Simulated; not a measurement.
W₁₂N: geometry relaxation (part 1 of 2)

- system: W₁₂N (slab, 13 atoms in the cell)
- method: DFT PBE, scalar-relativistic, plane waves, PAW, PAW set soft_1, no spin polarisation

The structure derives from an entry of the Crystallography Open Database. The input holds or restrains some coordinates. Forces given for the steps count only the free coordinates. Figures and captions count atoms from 1; the log counts them from 0 in places.

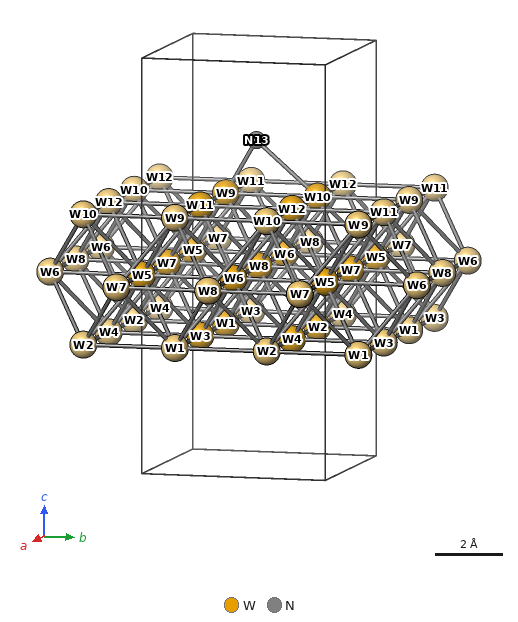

Fig. 1: The structure as given in the input (ball-and-stick view of the cell of the calculation, with the vacuum cut short, seen slightly off an axis; neighbours outside the cell are drawn fainter; atoms are numbered from 1 in the order of the input). An atom can appear more than once, as a periodic image.

**The input**
```yaml
crystal:
  lattice:
    - [5.7094426449, 0.0, 0.0]
    - [0.0, 5.7094426449, 0.0]
    - [0.0, 0.0, 19.4446428585]
  atoms:
    - { symbol: W, position: [0.25, 0.25, 0.2057121866] }
    - { symbol: W, position: [0.25, 0.75, 0.2057121866] }
    - { symbol: W, position: [0.75, 0.25, 0.2057121866] }
    - { symbol: W, position: [0.75, 0.75, 0.2057121866] }
    - { symbol: W, position: [0.0, 0.0, 0.3071173] }
    - { symbol: W, position: [0.0, 0.5, 0.3071173] }
    - { symbol: W, position: [0.5, 0.0, 0.3071173] }
    - { symbol: W, position: [0.5, 0.5, 0.3071173] }
    - { symbol: W, position: [0.25, 0.25, 0.4085774635] }
    - { symbol: W, position: [0.25, 0.75, 0.4085774635] }
    - { symbol: W, position: [0.75, 0.25, 0.4085774635] }
    - { symbol: W, position: [0.75, 0.75, 0.4085774635] }
    - { symbol: "N", position: [0.25, 0.4166666667, 0.49291946] }
basis:
  ecutwfc: 420
kpoints:
  mp_grid: { grid: [5, 5, 1] }
hamiltonian:
  xc: pbe
  pseudopotentials: { kind: paw, paw: { folder: soft_1 } }
scf:
  occupations: { method: gaussian, width: 0.1 }
output:
  forces: true
  eigenvalues: true
relax:
  adjacent_minimum: "off"
  f_tol: 0.025
  max_steps: 16
  constraints:
    - { sites: [0, 1, 2, 3, 4, 5, 6, 7, 8, 9, 10, 11] }
    - { sites: [12], fix: xy }
efield:
  axis: 3
  dipole_correction: true
  ramp_width: 0.04
```

Hardware: 4 threads of Arm Neoverse V2, 24 GiB of memory available, shared host.

Command:
```bash
dft run input.yaml --threads 4 --pin off --max-ram 12288MiB --backend cpu --events-out ev --progress --plain --runs-dir out
```

**Log**
```
Engine: dft, aarch64-unknown-linux-gnu
Pseudopotentials: kind: paw
Pseudopotential: W, paw, valence charge 14, recommended cutoff 420 eV (normal), [file]
Pseudopotential: N, paw, valence charge 5, recommended cutoff 420 eV (normal), [file]
Functional definition: PBE
  parameter kappa = 0.804
  parameter beta = 0.06672455060314922
  exchange = pbe_x(kappa = kappa, mu = beta*pi^2/3)
  correlation = pbe_c(beta = beta)
Crystal: 13 atoms, lattice volume = 633.851 Å³
Basis set: ecut = 420 eV, 12501 PW (Γ), exchange–correlation on 80×80×270 points (8 copies of the dense FFT grid, shifted against one another)
Bands: 104, of which v1, the nominal top of the filled ones, is band 87 counted from 1 (86 counted from 0)
Symmetry: 2 space group operations
Space group: Pm (ITA 6), of the structure as read, at distance tolerance 8.6e-5 Å
k-points: 9 of 25 (time reversal used)
Non-local potential: W, projectors of the file, l = 0: 3, l = 1: 2, l = 2: 2, l = 3: 1
Non-local potential: N, projectors of the file, l = 0: 2, l = 1: 2, l = 2: 1
PAW form: soft (Blöchl's): semilocal exchange-correlation on the pseudo side does not see the compensation charge
PAW one-centre angular grid: W, 590 points (default); XC on 64 Gauss nodes
PAW one-centre angular grid: N, 110 points (default); XC on 64 Gauss nodes
Initial density: superposition of atomic densities (neutral atoms: chi_scale 0, normalization atom)
Initial wavefunctions: pseudopotential atomic-orbital guess
Functional: x = pbe(κ = 0.804, μ = 0.2195149727645171), c = pbe(β = 0.06672455060314922)
SCF iter   1: F=—  HF=-125006.179595 eV  |F-HF|=—  |Δ(HF+E_count)|=         —  Δρ=5.30e-2  dr2=8.31e1  ethr=3.10e-3  p=-0.000 e·Å  D=-1.81e-6 V/Å  ΔV_dip=0.00 eV  dr2_dipole=4.38e0  V_vac-E_F(+/−)=6.99/6.99 eV  ⟨swp⟩=10.4  Hψ=4801  notcnv=0
efield: sawtooth ramp at fractional position 0.8293 (placed from the atoms, in the widest stretch of the axis that holds none; the zero of the levels goes with the place), width 0.0400; the density the first Hamiltonian is built on has a dipole p = -0.000 e·Å; the dipole correction subtracts the counter field D = -1.81e-6 V/Å, which shifts the + side's vacuum level by +0.00 eV against the − side's; the planar-averaged density in the ramp window peaks in size at 1.3e-6 e/Å³
preconditioner: auto → LDOS  [metal: Δε(μ)=0.043 eV  Ē_g=4.679 eV  σ=0.100 eV  W_gap=0.24  n_scr=92 (ndim 8)  ℏωp=12.9 eV  f_vac=0.566  D(μ)=13.43/eV (n_scr^D=84)  β→1.0]
SCF iter   2: F=—  HF=-125003.187951 eV  |F-HF|=—  |Δ(HF+E_count)|=    2.99e0  Δρ=6.47e-2  dr2=7.13e1  ethr=3.10e-3  p=-0.222 e·Å  D=-6.34e-2 V/Å  ΔV_dip=1.23 eV  dr2_dipole=2.53e0  V_vac-E_F(+/−)=5.11/3.88 eV  ⟨swp⟩=4.0  Hψ=2408  notcnv=0  defer=68
SCF iter   3: F=—  HF=-124996.021682 eV  |F-HF|=—  |Δ(HF+E_count)|=    7.17e0  Δρ=7.42e-3  dr2=7.55e-1  ethr=3.10e-3  p=-0.128 e·Å  D=-3.66e-2 V/Å  ΔV_dip=0.71 eV  dr2_dipole=1.27e-2  V_vac-E_F(+/−)=5.91/5.19 eV  ⟨swp⟩=3.8  Hψ=2467  notcnv=0  defer=50
SCF iter   4: F=—  HF=-124995.979994 eV  |F-HF|=—  |Δ(HF+E_count)|=   4.17e-2  Δρ=3.00e-3  dr2=1.04e-1  ethr=4.37e-4  p=-0.174 e·Å  D=-4.95e-2 V/Å  ΔV_dip=0.96 eV  dr2_dipole=2.08e-3  V_vac-E_F(+/−)=5.68/4.71 eV  ⟨swp⟩=2.4  Hψ=1400  notcnv=0  defer=54
SCF iter   5: F=—  HF=-124995.974282 eV  |F-HF|=—  |Δ(HF+E_count)|=   5.71e-3  Δρ=1.20e-3  dr2=1.94e-2  ethr=6.04e-5  p=-0.182 e·Å  D=-5.20e-2 V/Å  ΔV_dip=1.01 eV  dr2_dipole=1.53e-3  V_vac-E_F(+/−)=5.68/4.66 eV  ⟨swp⟩=2.4  Hψ=1486  notcnv=0  defer=54
SCF iter   6: F=—  HF=-124995.975004 eV  |F-HF|=—  |Δ(HF+E_count)|=   7.22e-4  Δρ=3.13e-4  dr2=1.66e-3  ethr=1.12e-5  p=-0.183 e·Å  D=-5.22e-2 V/Å  ΔV_dip=1.02 eV  dr2_dipole=1.87e-4  V_vac-E_F(+/−)=5.64/4.62 eV  ⟨swp⟩=2.0  Hψ=1225  notcnv=0  defer=54
SCF iter   7: F=—  HF=-124995.975000 eV  |F-HF|=—  |Δ(HF+E_count)|=   3.94e-6  Δρ=1.09e-4  dr2=1.77e-4  ethr=9.61e-7  p=-0.183 e·Å  D=-5.24e-2 V/Å  ΔV_dip=1.02 eV  dr2_dipole=7.79e-6  V_vac-E_F(+/−)=5.62/4.61 eV  ⟨swp⟩=2.1  Hψ=1524  notcnv=0  defer=54
SCF iter   8: F=—  HF=-124995.975043 eV  |F-HF|=—  |Δ(HF+E_count)|=   4.35e-5  Δρ=4.34e-5  dr2=2.18e-5  ethr=1.03e-7  p=-0.184 e·Å  D=-5.24e-2 V/Å  ΔV_dip=1.02 eV  dr2_dipole=3.66e-7  V_vac-E_F(+/−)=5.62/4.60 eV  ⟨swp⟩=3.1  Hψ=1748  notcnv=0  defer=54
SCF iter   9: F=-124995.975049 eV  HF=-124995.975048 eV  |F-HF|=1.57e-6  |Δ(HF+E_count)|=   4.30e-6  Δρ=1.52e-5  dr2=2.00e-6  ethr=9.03e-9  p=-0.184 e·Å  D=-5.24e-2 V/Å  ΔV_dip=1.02 eV  dr2_dipole=3.18e-7  V_vac-E_F(+/−)=5.62/4.60 eV  ⟨swp⟩=17.2  Hψ=4619  notcnv=0
SCF 1 converged in 9 iterations: F = -124995.975049 eV  dr2 = 2.00e-6
  greatest PAW one-centre occupation: 0.999 electrons in one spin orbital (limit 2), on the W atom at site 8 (counted from 0), in its partial waves of l = 0
relax step   1: F+E_penalty+E_count = -124995.97504910 eV  Δ(F+E_penalty+E_count) = +0.000e0 eV  max|allowed force component| = 3.328e0 eV/Å  Δτ_max = 0.0000 Å  (9 SCF iters, dr2 threshold 1.56e-5 eV, accepted)
Initial density: handed on by an earlier stage of this run
Initial wavefunctions: those handed on with the density
iter 1 solved again at ethr=8.65e-5 eV; its pass at ethr=3.10e-3 eV (dr2=1.50e-1 eV) is discarded
SCF iter   1: F=—  HF=-124996.279343 eV  |F-HF|=—  |Δ(HF+E_count)|=         —  Δρ=5.65e-3  dr2=1.57e-1  ethr=8.65e-5  p=-0.184 e·Å  D=-5.24e-2 V/Å  ΔV_dip=1.02 eV  dr2_dipole=5.37e-5  V_vac-E_F(+/−)=5.61/4.59 eV  ⟨swp⟩=2.0  Hψ=3038  notcnv=0  defer=73
efield: sawtooth ramp at fractional position 0.8293 (handed on by an earlier solve), width 0.0400; the density the first Hamiltonian is built on has a dipole p = -0.184 e·Å; the dipole correction subtracts the counter field D = -5.24e-2 V/Å, which shifts the + side's vacuum level by +1.02 eV against the − side's; the planar-averaged density in the ramp window peaks in size at 3.3e-6 e/Å³
preconditioner: auto → LDOS  [metal: Δε(μ)=0.005 eV  Ē_g=4.077 eV  σ=0.100 eV  W_gap=0.03  n_scr=92 (ndim 8)  ℏωp=12.9 eV  f_vac=0.576  D(μ)=21.11/eV (n_scr^D=138)  β→1.0]
SCF iter   2: F=—  HF=-124996.256661 eV  |F-HF|=—  |Δ(HF+E_count)|=   2.27e-2  Δρ=2.38e-3  dr2=4.29e-2  ethr=8.65e-5  p=-0.132 e·Å  D=-3.78e-2 V/Å  ΔV_dip=0.73 eV  dr2_dipole=2.42e-5  V_vac-E_F(+/−)=5.33/4.60 eV  ⟨swp⟩=3.0  Hψ=1773  notcnv=0  defer=73
SCF iter   3: F=—  HF=-124996.248826 eV  |F-HF|=—  |Δ(HF+E_count)|=   7.84e-3  Δρ=4.86e-4  dr2=2.30e-3  ethr=2.48e-5  p=-0.141 e·Å  D=-4.03e-2 V/Å  ΔV_dip=0.78 eV  dr2_dipole=2.75e-5  V_vac-E_F(+/−)=5.38/4.60 eV  ⟨swp⟩=2.9  Hψ=1676  notcnv=0  defer=73
SCF iter   4: F=—  HF=-124996.248348 eV  |F-HF|=—  |Δ(HF+E_count)|=   4.78e-4  Δρ=1.17e-4  dr2=2.22e-4  ethr=1.33e-6  p=-0.138 e·Å  D=-3.94e-2 V/Å  ΔV_dip=0.77 eV  dr2_dipole=1.81e-5  V_vac-E_F(+/−)=5.36/4.60 eV  ⟨swp⟩=3.0  Hψ=1800  notcnv=0  defer=73
SCF iter   5: F=-124996.248350 eV  HF=-124996.248366 eV  |F-HF|=1.60e-5  |Δ(HF+E_count)|=   1.87e-5  Δρ=4.30e-5  dr2=2.93e-5  ethr=5.78e-8  p=-0.137 e·Å  D=-3.92e-2 V/Å  ΔV_dip=0.76 eV  dr2_dipole=2.82e-6  V_vac-E_F(+/−)=5.36/4.60 eV  ⟨swp⟩=13.0  Hψ=4739  notcnv=0
SCF 2 converged in 5 iterations: F = -124996.248350 eV  dr2 = 2.93e-5
relax step   2: F+E_penalty+E_count = -124996.24835039 eV  Δ(F+E_penalty+E_count) = -2.733e-1 eV  max|allowed force component| = 3.802e-1 eV/Å  Δτ_max = 0.1375 Å  (5 SCF iters, dr2 threshold 1.00e-4 eV, accepted)
SCF iter   1: F=—  HF=-124996.251522 eV  |F-HF|=—  |Δ(HF+E_count)|=         —  Δρ=6.09e-4  dr2=1.96e-3  ethr=1.07e-5  p=-0.137 e·Å  D=-3.92e-2 V/Å  ΔV_dip=0.76 eV  dr2_dipole=6.83e-6  V_vac-E_F(+/−)=5.36/4.60 eV  ⟨swp⟩=2.1  Hψ=1826  notcnv=0  defer=1
efield: sawtooth ramp at fractional position 0.8293 (handed on by an earlier solve), width 0.0400; the density the first Hamiltonian is built on has a dipole p = -0.137 e·Å; the dipole correction subtracts the counter field D = -3.92e-2 V/Å, which shifts the + side's vacuum level by +0.76 eV against the − side's; the planar-averaged density in the ramp window peaks in size at 3.5e-6 e/Å³
preconditioner: auto → LDOS  [metal: Δε(μ)=0.006 eV  Ē_g=4.069 eV  σ=0.100 eV  W_gap=0.04  n_scr=92 (ndim 8)  ℏωp=12.9 eV  f_vac=0.576  D(μ)=21.01/eV (n_scr^D=138)  β→1.0]
SCF iter   2: F=—  HF=-124996.250986 eV  |F-HF|=—  |Δ(HF+E_count)|=   5.36e-4  Δρ=2.74e-4  dr2=5.86e-4  ethr=1.13e-6  p=-0.131 e·Å  D=-3.75e-2 V/Å  ΔV_dip=0.73 eV  dr2_dipole=3.49e-6  V_vac-E_F(+/−)=5.32/4.60 eV  ⟨swp⟩=3.0  Hψ=1968  notcnv=0  defer=1
SCF iter   3: F=—  HF=-124996.250899 eV  |F-HF|=—  |Δ(HF+E_count)|=   8.72e-5  Δρ=6.16e-5  dr2=4.07e-5  ethr=3.39e-7  p=-0.132 e·Å  D=-3.77e-2 V/Å  ΔV_dip=0.73 eV  dr2_dipole=6.69e-7  V_vac-E_F(+/−)=5.33/4.60 eV  ⟨swp⟩=2.7  Hψ=1576  notcnv=0  defer=1
SCF iter   4: F=-124996.250892 eV  HF=-124996.250894 eV  |F-HF|=2.41e-6  |Δ(HF+E_count)|=   4.46e-6  Δρ=1.86e-5  dr2=5.80e-6  ethr=5.22e-9  p=-0.132 e·Å  D=-3.76e-2 V/Å  ΔV_dip=0.73 eV  dr2_dipole=4.73e-7  V_vac-E_F(+/−)=5.33/4.60 eV  ⟨swp⟩=12.7  Hψ=4747  notcnv=0
SCF 3 converged in 4 iterations: F = -124996.250892 eV  dr2 = 5.80e-6
relax step   3: F+E_penalty+E_count = -124996.25089198 eV  Δ(F+E_penalty+E_count) = -2.542e-3 eV  max|allowed force component| = 4.475e-2 eV/Å  Δτ_max = 0.0149 Å  (4 SCF iters, dr2 threshold 9.04e-6 eV, accepted)
SCF iter   1: F=—  HF=-124996.251094 eV  |F-HF|=—  |Δ(HF+E_count)|=         —  Δρ=6.34e-5  dr2=2.17e-5  ethr=1.27e-7  p=-0.132 e·Å  D=-3.76e-2 V/Å  ΔV_dip=0.73 eV  dr2_dipole=1.35e-6  V_vac-E_F(+/−)=5.33/4.60 eV  ⟨swp⟩=2.0  Hψ=1809  notcnv=0
efield: sawtooth ramp at fractional position 0.8293 (handed on by an earlier solve), width 0.0400; the density the first Hamiltonian is built on has a dipole p = -0.132 e·Å; the dipole correction subtracts the counter field D = -3.76e-2 V/Å, which shifts the + side's vacuum level by +0.73 eV against the − side's; the planar-averaged density in the ramp window peaks in size at 3.4e-6 e/Å³
preconditioner: auto → LDOS  [metal: Δε(μ)=0.006 eV  Ē_g=4.067 eV  σ=0.100 eV  W_gap=0.04  n_scr=92 (ndim 8)  ℏωp=12.9 eV  f_vac=0.576  D(μ)=21.02/eV (n_scr^D=138)  β→1.0]
SCF iter   2: F=—  HF=-124996.250933 eV  |F-HF|=—  |Δ(HF+E_count)|=   1.62e-4  Δρ=3.20e-5  dr2=1.00e-5  ethr=1.25e-8  p=-0.132 e·Å  D=-3.77e-2 V/Å  ΔV_dip=0.73 eV  dr2_dipole=1.67e-8  V_vac-E_F(+/−)=5.33/4.60 eV  ⟨swp⟩=3.0  Hψ=1995  notcnv=0
SCF iter   3: F=—  HF=-124996.250932 eV  |F-HF|=—  |Δ(HF+E_count)|=   9.18e-7  Δρ=5.82e-6  dr2=4.24e-7  ethr=5.80e-9  p=-0.132 e·Å  D=-3.77e-2 V/Å  ΔV_dip=0.73 eV  dr2_dipole=4.30e-8  V_vac-E_F(+/−)=5.33/4.60 eV  ⟨swp⟩=2.0  Hψ=1534  notcnv=0
SCF iter   4: F=-124996.250932 eV  HF=-124996.250932 eV  |F-HF|=3.79e-8  |Δ(HF+E_count)|=   1.17e-7  Δρ=1.42e-6  dr2=2.77e-8  ethr=5.78e-11  p=-0.132 e·Å  D=-3.77e-2 V/Å  ΔV_dip=0.73 eV  dr2_dipole=3.61e-9  V_vac-E_F(+/−)=5.33/4.60 eV  ⟨swp⟩=9.2  Hψ=4343  notcnv=0
SCF 4 converged in 4 iterations: F = -124996.250932 eV  dr2 = 2.77e-8
relax step   4: F+E_penalty+E_count = -124996.25093199 eV  Δ(F+E_penalty+E_count) = -4.001e-5 eV  max|allowed force component| = 5.854e-4 eV/Å  Δτ_max = 0.0016 Å  (4 SCF iters, accepted)
```

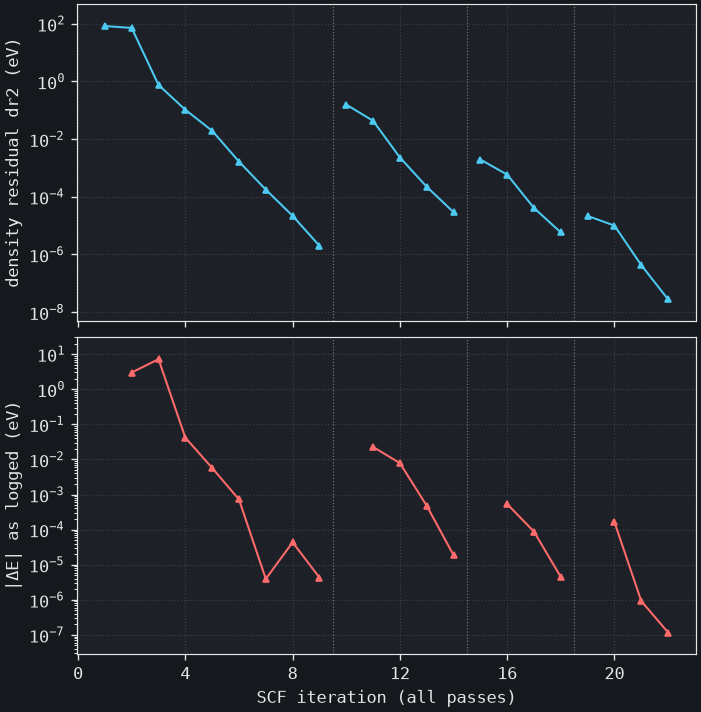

Fig. 2: Convergence of the self-consistent field: density residual dr2 and size of the energy change against the SCF iteration. The dotted lines part the SCF passes of the relaxation: geometry steps, rejected trials and re-solves on a re-selected basis. The passes take 9, 5, 4 and 4 iterations.

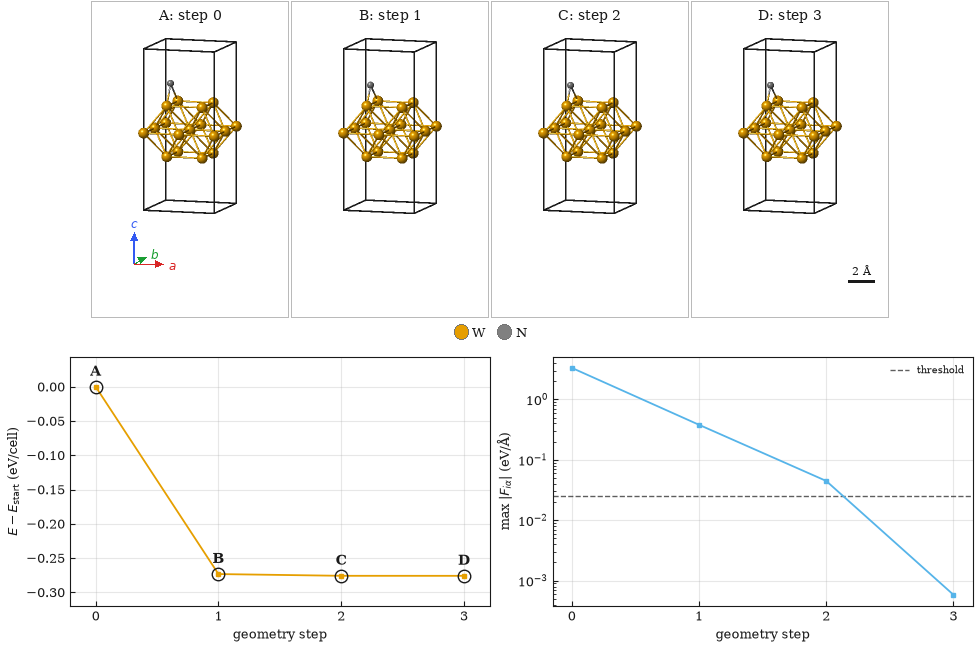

Fig. 3: Frames of the restrained relaxation (ball-and-stick view of the cell of the calculation, with the vacuum cut short, seen slightly off an axis) above the curves, on which the letters mark them (the first geometry is step 0 here and step 1 in the log).

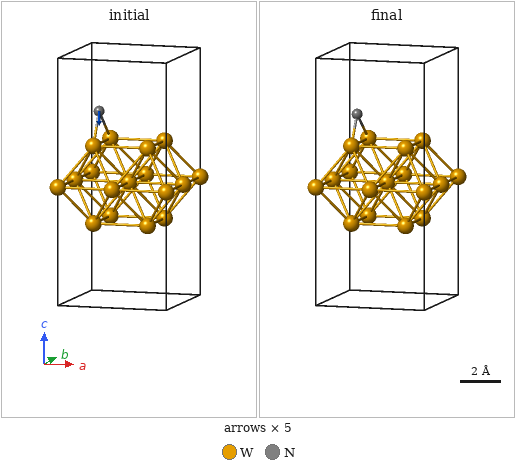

Fig. 4: Before (left) and after (right) the restrained relaxation, at one scale (ball-and-stick view of the cell of the calculation, with the vacuum cut short, seen slightly off an axis). The blue arrows give the displacements, magnified 5 times. Over 3 geometry steps the energy falls by 0.276 eV per cell of the calculation. The largest force component goes from 3.3 to 0.00059 eV/Å. The largest move is that of N13, 0.15 Å. W stays in place. The cell stays as it was. Distances before and after: W9–N13 1.896 → 1.767 Å, W10–N13 2.512 → 2.417 Å. Among the angles that change: W9–N13–W10 79.4° → 84.5°. (Atoms are counted from 1 in the order of the input.)

Timing: the PBE relaxation behind this (13 atoms in its input) took 53 s on 4 threads of Arm Neoverse V2. The machine was shared with other jobs. The program was a development build.
